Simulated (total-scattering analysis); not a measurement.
# Isotope substitution in liquid Cu₀.₅₈Ni₀.₄₂

The sample is liquid Cu₀.₅₈Ni₀.₄₂ at 1950 K, 500 atoms in a periodic box. The method: classical molecular dynamics, EAM universal-3 functions (Foiles, Baskes and Daw, Phys. Rev. B 33, 7983 (1986)). The density is 7.40 g/cm³. All curves are averages over 5.2 ps. F(Q) was worked out twice from the same atoms, with all Ni as ⁵⁸Ni and as ⁶²Ni.

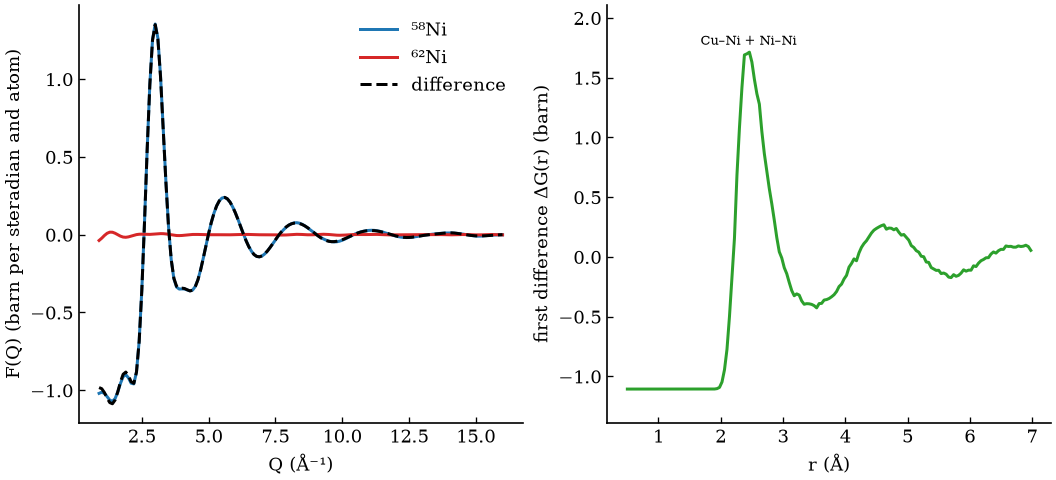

⁵⁸Ni scatters neutrons with a length of 14.40 fm, ⁶²Ni with −8.70 fm. All other atoms scatter as before, so in the difference of the two F(Q) every pair without Ni cancels. What is left weighs Cu–Ni with 79 % and Ni–Ni with 21 %. The right panel shows the same difference by distance, taken straight from the pair functions: a peak at 2.45 Å for Cu–Ni and Ni–Ni. The negative length of ⁶²Ni turns the waves of its pairs with other elements upside down, where they cancel part of the others: its F(Q) varies much less.

Values given without a source come from calculations.

Run time: 18 s on 1 thread of Arm Neoverse V1, shared host (LAMMPS, dynamics of 29366 steps in all, Cu72Ni53, 500 atoms).
